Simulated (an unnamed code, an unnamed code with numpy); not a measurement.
## BN: Seebeck coefficient, 600 K against p-type doping, fitted and tested on a withheld row

System: BN, 1 B and 1 N in the cell, space group F-43m. Cell as run: a = 2.564, b = 2.564, c = 2.564 Å, angles 60.0, 60.0, 60.0°, 2 atoms. From the study “Band extrema and thermoelectric coefficients of BN”.

Method: DFT LDA, scalar-relativistic, plane waves, norm-conserving pseudopotentials (unnamed code). Settings shared by all rows: cutoff 1142.88 eV, Gaussian occupations. Semilocal functionals usually give gaps that are too small, and light masses that are too light along with them. The cell is held at the given size, where this functional leaves a pressure of -13.8 GPa; gaps, masses and elastic constants belong to that cell. Without spin–orbit coupling the valence top is threefold; the coupling would split off one band and change the heavy-hole masses.

Boltzmann transport in rigid bands with a constant relaxation time, without phonon drag. Mean of the diagonal.

Results; the value marked ? is withheld:

| p-type doping (cm⁻³) | Seebeck coefficient, 600 K (μV/K) |
| --- | --- |
| 1.000e17 | ? |
| 1.000e18 | 688.8 |
| 3.000e18 | 594.2 |
| 1.000e19 | 490.6 |
| 3.000e19 | 396.4 |
| 1.000e20 | 294.2 |
| 3.000e20 | 203.5 |
| 1.000e21 | 114.3 |

**Question.** Choose a law, fit it, and give the withheld Seebeck coefficient, 600 K (p-type doping = 1.000e17 cm⁻³).

**Law.** For a non-degenerate semiconductor the Seebeck coefficient moves by (k/e) ln 10 = 198 μV/K for each decade of carriers, a straight line in log10 n. Only rows with |S| over 200 μV/K (a picked bound, near the onset of degeneracy) and past any maximum of |S| are used. In symbols, S = c0 + c1 log10 n, with Seebeck coefficient, 600 K in μV/K.

**Fit.** Least squares on 6 rows: the means are 19.2385 for log10 n and 444.617 for the value; the sums about the means are Sxx = 4.34129 and Sxy = -851.961. So c1 = Sxy/Sxx = -196.246 and c0 = 444.617 − c1 × 19.2385 = 4220.09.

| p-type doping (cm⁻³) | log10 n | computed | fit | computed − fit |
| --- | --- | --- | --- | --- |
| 1.000e18 | 18 | 688.8 | 687.66 | 1.14 |
| 3.000e18 | 18.477 | 594.2 | 594.05 | 0.15 |
| 1.000e19 | 19 | 490.6 | 491.42 | -0.82 |
| 3.000e19 | 19.477 | 396.4 | 397.81 | -1.41 |
| 1.000e20 | 20 | 294.2 | 295.17 | -0.97 |
| 3.000e20 | 20.477 | 203.5 | 201.56 | 1.94 |

The slope is -196 μV/K a decade, 99 % of the non-degenerate 198.

**Prediction.** At p-type doping = 1.000e17 cm⁻³, log10 n = 17, so the law predicts 883.91 μV/K. The computed value is 887.2 μV/K, 3.29 above the prediction (0.4 % of it). The row lies beyond the fitted rows, so this is an extrapolation. The miss is 2.7 times the rms residual of the fit, 1.20.

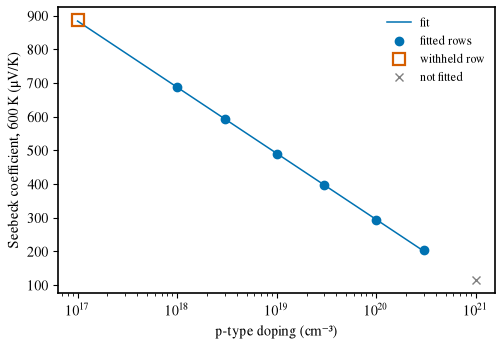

The rows, the fitted law and the withheld row.

Measured cost of this study's runs, whether or not they are used above (unnamed code, LDA, BN, 2 atoms, cutoff 1142.9 eV), all on 8 threads of Arm Neoverse V2, shared host:

| run | k-mesh | dense mesh | wall time |
| --- | --- | --- | --- |
| SCF | 8×8×8 | – | 0.22 s |
| SCF | 12×12×12 | – | 0.49 s |
| SCF, dense-mesh levels and bands, from a saved state | 12×12×12 | 24×24×24 | 1.8 s |
| SCF and states at listed k-points, from a saved state | 12×12×12 | – | 0.79 s |

[Hosts, paths, dates, database ids (printed as entryN), source tags and the programs' standing remarks are cut or masked in the printed files.]
